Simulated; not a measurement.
Single-point calculation of BN

BN (P6₃mc, 16 atoms in the cell), computed with DFT r2SCAN, scalar-relativistic, plane waves, PAW, no spin polarisation.

The structure derives from a Materials Project entry. It belongs to a series of runs on one base structure; here: the relaxed cell repeated 4 times.

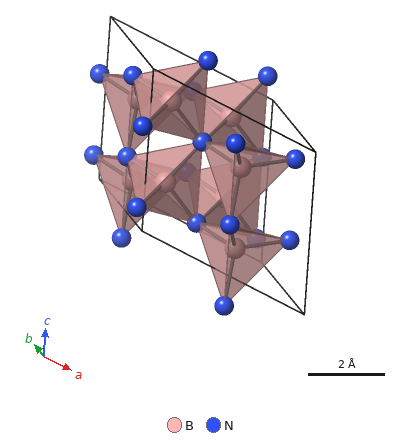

Figure 1. The structure (polyhedral view of the cell of the calculation, seen slightly off an axis; polyhedra are completed across the faces of the cell). An atom can appear more than once, as a periodic image.

Key numbers

| quantity | value |
| --- | --- |
| outcome | converged |
| space group (tolerance 0.01 Å) | P6₃mc (186) |
| electrons treated | 64 |
| free energy | −4351.7447 eV |
| Fermi energy | 14.075 eV |
| gap on the k-point mesh | 5.75 eV |
| pressure | 0.00 GPa |
| largest force (length of the vector) | under 0.001 eV/Å |
| hardware | 2 threads of Intel Xeon @ 2.50GHz (Skylake/Cascade Lake), 189 GiB of memory available, shared host |
| wall time | 51 s (CPU time 100 s) |
| peak memory | 0.64 GiB |

The input
```yaml
crystal:
  lattice:
    - [1.2719832617, -2.2031396356, 4.2077449346]
    - [1.2719832617, -2.2031396356, -4.2077449346]
    - [2.5439665234, 4.4062792713, 0.0]
  atoms:
    - { symbol: B, position: [0.1665664621, 0.1667668712, 0.3333333333] }
    - { symbol: B, position: [0.6665664621, 0.6667668712, 0.3333333333] }
    - { symbol: B, position: [0.1665664621, 0.1667668712, 0.8333333333] }
    - { symbol: B, position: [0.6665664621, 0.6667668712, 0.8333333333] }
    - { symbol: B, position: [0.5832331288, 0.0834335379, 0.1666666667] }
    - { symbol: B, position: [0.0832331288, 0.5834335379, 0.1666666667] }
    - { symbol: B, position: [0.5832331288, 0.0834335379, 0.6666666667] }
    - { symbol: B, position: [0.0832331288, 0.5834335379, 0.6666666667] }
    - { symbol: "N", position: [0.9792668712, 0.3540664621, 0.3333333333] }
    - { symbol: "N", position: [0.4792668712, 0.8540664621, 0.3333333333] }
    - { symbol: "N", position: [0.9792668712, 0.3540664621, 0.8333333333] }
    - { symbol: "N", position: [0.4792668712, 0.8540664621, 0.8333333333] }
    - { symbol: "N", position: [0.3959335379, 0.2707331288, 0.1666666667] }
    - { symbol: "N", position: [0.8959335379, 0.7707331288, 0.1666666667] }
    - { symbol: "N", position: [0.3959335379, 0.2707331288, 0.6666666667] }
    - { symbol: "N", position: [0.8959335379, 0.7707331288, 0.6666666667] }
basis:
  ecutwfc: 500
kpoints:
  mp_grid: { grid: [6, 6, 6] }
hamiltonian:
  xc: r2scan
scf:
  occupations: { method: gaussian, width: 0.05 }
output:
  forces: true
  stress: true
  eigenvalues: true
  write_density: true
  write_potential: true
  elf: true
  volumetric_format: npy
```

Run as:
```bash
dft run input.yaml --threads 2 --pin off --max-ram 5120MiB --backend cpu --events-out ev --progress --plain --runs-dir out
```

Output
```
Engine: dft, x86_64-unknown-linux-gnu
Pseudopotentials: kind: paw
Pseudopotential: B, paw, valence charge 3, recommended cutoff 500 eV (meta_gga), B.paw
Pseudopotential: N, paw, valence charge 5, recommended cutoff 500 eV (meta_gga), N.paw
Functional definition: r2SCAN
  parameter k0 = 0.174
  parameter k1 = 0.065
  parameter a1 = 4.9479
  exchange = r2scan_x(k0 = k0, k1 = k1, a1 = a1)
  correlation = r2scan_c
Crystal: 16 atoms, lattice volume = 94.333 Å³
Basis set: ecut = 500 eV, 2391 PW (Γ), exchange–correlation on 144×144×160 points (64 copies of the dense FFT grid, shifted against one another)
Bands: 48, of which v1, the nominal top of the filled ones, is band 32 counted from 1 (31 counted from 0)
Symmetry: 16 space group operations
Space group: P63mc (ITA 186), of the structure as read, at distance tolerance 4.6e-5 Å
k-points: 46 of 216 (time reversal used)
Non-local potential: B, projectors of the file, l = 0: 2, l = 1: 2, l = 2: 1
Non-local potential: N, projectors of the file, l = 0: 2, l = 1: 2, l = 2: 1
PAW form: soft (Blöchl's): semilocal exchange-correlation on the pseudo side does not see the compensation charge
PAW frozen core: B, regenerated for the run's functional (the file was generated under x = pbe(κ = 0.804, μ = 0.2195149727645171), c = pbe(β = 0.06672455060314922))
PAW frozen core: N, regenerated for the run's functional (the file was generated under x = pbe(κ = 0.804, μ = 0.2195149727645171), c = pbe(β = 0.06672455060314922))
PAW one-centre angular grid: B, 302 points (default); XC on 160 Gauss nodes
PAW one-centre angular grid: N, 302 points (default); XC on 160 Gauss nodes
Initial density: superposition of atomic densities (neutral atoms: chi_scale 0, normalization atom), corrected by the library's trained network
Initial wavefunctions: pseudopotential atomic-orbital guess
Functional: x = r2scan, c = r2scan; τ floored in thin density (d = 2e-4 eV/Å³)
SCF iter   1: F=—  HF=-4350.988540 eV  |F-HF|=—  |Δ(HF+E_count)|=         —  Δρ=1.03e-2  dr2=6.51e-2  dr2_τ=2.59e0  ethr=1.77e-3  ⟨swp⟩=6.5  Hψ=10244  notcnv=0  defer=114
preconditioner: auto → Resta (q_TF=auto, 2.557 Å⁻¹)  ε∞=3.7  [insulator: Δε(μ)=5.735 eV  Ē_g=18.769 eV  σ=0.050 eV  W_gap=1.00  n_scr=18 (ndim 8)  ℏωp=30.6 eV  f_vac=0.000  D(μ)=0.00/eV (n_scr^D=0)  ε∞_Penn≈3.7]
SCF iter   2: F=—  HF=-4351.745541 eV  |F-HF|=—  |Δ(HF+E_count)|=   7.57e-1  Δρ=7.57e-3  dr2=3.04e-2  dr2_τ=7.37e-4  ethr=1.02e-4  ⟨swp⟩=3.0  Hψ=4609  notcnv=0  defer=430
SCF iter   3: F=—  HF=-4351.745744 eV  |F-HF|=—  |Δ(HF+E_count)|=   2.03e-4  Δρ=3.36e-3  dr2=8.60e-3  dr2_τ=5.77e-4  ethr=4.76e-5  ⟨swp⟩=2.0  Hψ=3531  notcnv=0  defer=430
SCF iter   4: F=—  HF=-4351.744721 eV  |F-HF|=—  |Δ(HF+E_count)|=   1.02e-3  Δρ=1.81e-4  dr2=1.58e-5  dr2_τ=4.88e-5  ethr=1.34e-5  ⟨swp⟩=2.0  Hψ=3106  notcnv=0  defer=430
SCF iter   5: F=—  HF=-4351.744742 eV  |F-HF|=—  |Δ(HF+E_count)|=   2.13e-5  Δρ=9.67e-5  dr2=6.62e-6  dr2_τ=2.04e-7  ethr=2.48e-8  ⟨swp⟩=2.0  Hψ=3153  notcnv=0  defer=430
SCF iter   6: F=—  HF=-4351.744746 eV  |F-HF|=—  |Δ(HF+E_count)|=   3.30e-6  Δρ=3.16e-5  dr2=7.05e-7  dr2_τ=2.17e-8  ethr=1.03e-8  ⟨swp⟩=2.0  Hψ=3088  notcnv=0  defer=430
SCF iter   7: F=-4351.744746 eV  HF=-4351.744746 eV  |F-HF|=1.25e-9  |Δ(HF+E_count)|=   1.76e-7  Δρ=3.71e-6  dr2=9.84e-9  dr2_τ=2.89e-10  ethr=1.56e-10  ⟨swp⟩=16.9  Hψ=16714  notcnv=0
SCF 1 converged in 7 iterations: F = -4351.744746 eV  dr2 = 9.84e-9
  greatest PAW one-centre occupation: 0.797 electrons in one spin orbital (limit 2), on the N atom at site 15 (counted from 0), in its partial waves of l = 0
```

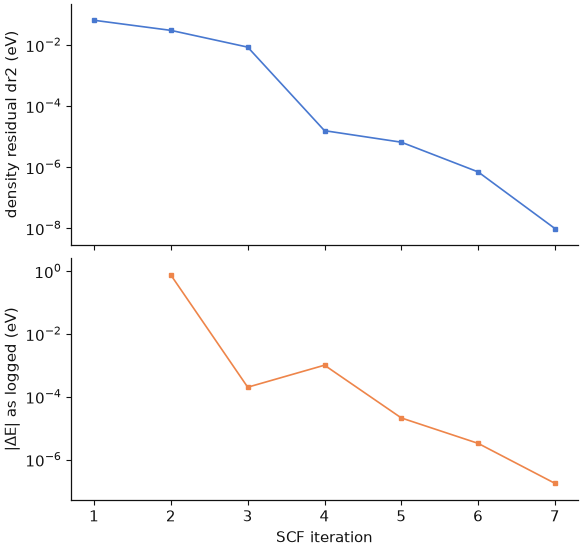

Figure 2. Convergence of the self-consistent field: density residual dr2 and size of the energy change against the SCF iteration. The residual falls at every step.

```
SCF converged after 7 iterations
Free energy (F): -4351.744746 eV
Harris-Foulkes:  -4351.744746 eV  (|F-HF|=1.25e-9)
Internal energy: -4351.744746 eV  (E = F + TS)
E sigma→0 (E₀):  -4351.744746 eV
Fermi energy:    14.074572 eV
--- Per-component energies (eV) ---
  E_band       = 176.907420
  E_kinetic    = 1488.810039
  E_local      = -1407.950215  (includes V_loc(G=0)·N_el)
  E_nonlocal   = 447.108728
  E_hartree    = 400.349892
  E_xc         = -738.833094
  E_vxc        = -1022.596439  (∫ρ·V_xc dr)
  E_paw        = -1675.768053  (= ΣΔE_a)
  E_vpaw       = -185.163829  (= ΣTr[D̂ρ^β])
  E_aug_tail   = 0.000161  (compensation charges beyond the density's cutoff)
  E_vtau       = 56.002188  (kinetic-family band-sum trace: ∫τ·v_τ [+ j·A + Jᵃ·Aᵃ] dr)
  E_ewald      = -2865.078151
  E_core_change = -0.384053  (= ΣΔE_core)
  E_smearing   = -0.000000  (= −TS)
  E_closure    = 0.000000  (closes the sum)
  Σ components = -4351.744746   (vs F -4351.744746, Δ=0.00e0)
--- Forces (eV/Å), atoms counted from 1 ---
  atom   1  B     -0.00000163    -0.00000094     0.00006088
  atom   2  B     -0.00000163    -0.00000094     0.00006088
  atom   3  B     -0.00000163    -0.00000094     0.00006088
  atom   4  B     -0.00000163    -0.00000094     0.00006088
  atom   5  B      0.00000163     0.00000094     0.00006088
  atom   6  B      0.00000163     0.00000094     0.00006088
  atom   7  B      0.00000163     0.00000094     0.00006088
  atom   8  B      0.00000163     0.00000094     0.00006088
  atom   9  N     -0.00000412    -0.00000238    -0.00005148
  atom  10  N     -0.00000412    -0.00000238    -0.00005148
  atom  11  N     -0.00000412    -0.00000238    -0.00005148
  atom  12  N     -0.00000412    -0.00000238    -0.00005148
  atom  13  N      0.00000412     0.00000238    -0.00005148
  atom  14  N      0.00000412     0.00000238    -0.00005148
  atom  15  N      0.00000412     0.00000238    -0.00005148
  atom  16  N      0.00000412     0.00000238    -0.00005148
  max |Σ_I F_I| component: 7.52e-5 eV/Å
--- Stress (GPa, compression-positive) ---
        0.001787      -0.000017      -0.000000
       -0.000017       0.001807       0.000000
       -0.000000      -0.000000       0.002063
  P = ⅓ Tr σ = 0.0019 GPa (0.019 kbar)
--- Band table (eV; the first three rows and the last of 46) ---
  k-point 0: bands = ["-10.2906", "-6.1104", "-6.0531", "-5.3374", "-5.3374", "-5.3374", "-5.3374", "-4.7531", "-0.1249", "0.7765", "0.7765", "0.7765", "0.7765", "1.2971", "3.0426", "3.9964", "6.0115", "6.6747", "7.2813", "7.2813", "7.2813", "7.2813", "7.4757", "7.4757", "7.4757", "7.4757", "8.9914", "8.9914", "9.0024", "10.9281", "11.1983", "11.1983", "18.4125", "18.4125", "18.4125", "18.4125", "18.5135", "19.8230", "20.3142", "20.3142", "20.5353", "21.4029", "21.9347", "21.9347", "21.9347", "21.9347", "22.6161", "22.7210"]
  k-point 1: bands = ["-10.1340", "-6.8089", "-5.9336", "-5.3780", "-5.3780", "-5.3780", "-5.3780", "-4.5030", "0.0309", "1.0482", "1.0482", "1.0482", "1.0482", "1.5345", "3.1963", "3.9275", "6.1578", "6.5715", "6.5715", "6.5715", "6.5715", "7.3314", "7.7000", "7.7000", "7.7000", "7.7000", "8.2673", "8.6982", "9.1276", "10.5928", "10.7762", "11.0355", "18.5791", "18.9378", "18.9378", "18.9378", "18.9378", "20.0476", "20.0908", "20.6313", "20.8021", "21.9317", "22.2982", "22.2982", "22.2982", "22.2982", "22.6057", "23.2433"]
  k-point 2: bands = ["-9.6694", "-7.9207", "-5.5924", "-5.4553", "-5.4553", "-5.4553", "-5.4553", "-4.6158", "0.4919", "1.7320", "1.7320", "1.7320", "1.7320", "2.2050", "2.6447", "5.3937", "5.4297", "5.4297", "5.4297", "5.4297", "6.5287", "6.5820", "7.7800", "7.7800", "7.7800", "7.7800", "8.0085", "8.4868", "9.1039", "9.4847", "10.3114", "10.5887", "18.7921", "19.6047", "20.0060", "20.0060", "20.0060", "20.0060", "20.7738", "21.1950", "21.3843", "22.4989", "22.8849", "23.1482", "23.1482", "23.1482", "23.1482", "23.4903"]
  k-point 45: bands = ["-7.5021", "-7.5021", "-7.5021", "-7.5021", "-6.5177", "-6.5177", "-4.2650", "-4.2650", "2.6909", "2.6909", "2.8538", "2.8538", "3.6369", "3.6369", "4.5976", "4.5976", "4.5976", "4.5976", "5.2022", "5.2022", "6.8961", "6.8961", "6.9663", "6.9663", "6.9663", "6.9663", "7.3282", "7.3282", "8.4277", "8.4277", "8.4277", "8.4277", "18.0864", "18.0864", "19.7827", "19.7827", "19.7827", "19.7827", "23.1534", "23.1534", "23.3680", "23.3680", "23.3680", "23.3680", "23.9464", "23.9464", "24.7546", "24.7546"]
```

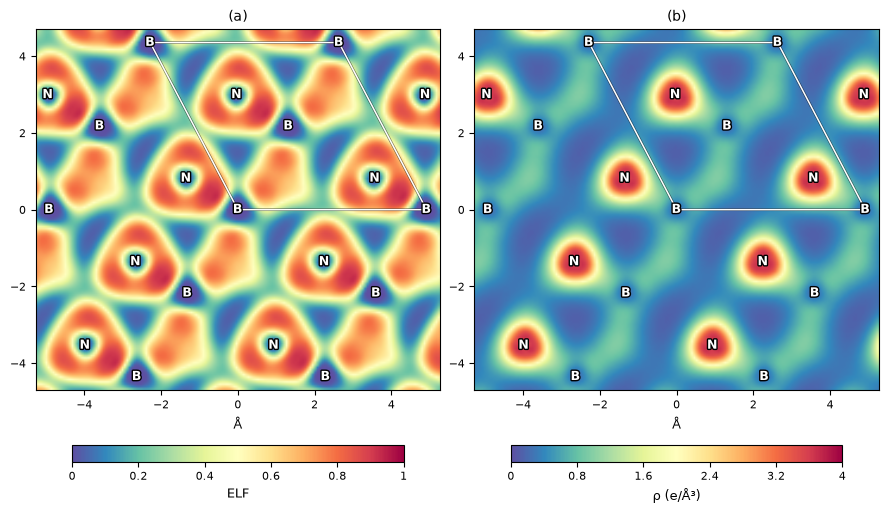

Figure 3. (a) electron localisation function; (b) valence charge density (pseudo) on the (001) plane of the calculation cell. The section cuts through B and N sites. B–N (1.58 Å): ρ at the midpoint is about 1.4 e/Å³; the ELF peaks at about 0.95 between the atoms (a polar covalent bond). Away from the nuclei the density in this plane falls to 0.13 e/Å³ at its lowest. Core electrons are frozen (PAW), so the fields are smoothed inside the atomic spheres.

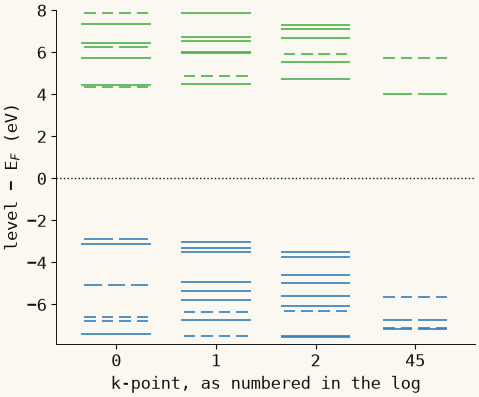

Figure 4. Kohn–Sham levels near the Fermi level (dotted) at the few k-points that the log prints; levels within 0.02 eV of each other stand side by side. Among these points the highest filled and lowest empty levels are 6.89 eV apart; the gap on the full mesh, 5.75 eV, has an edge at a point that isn't printed.
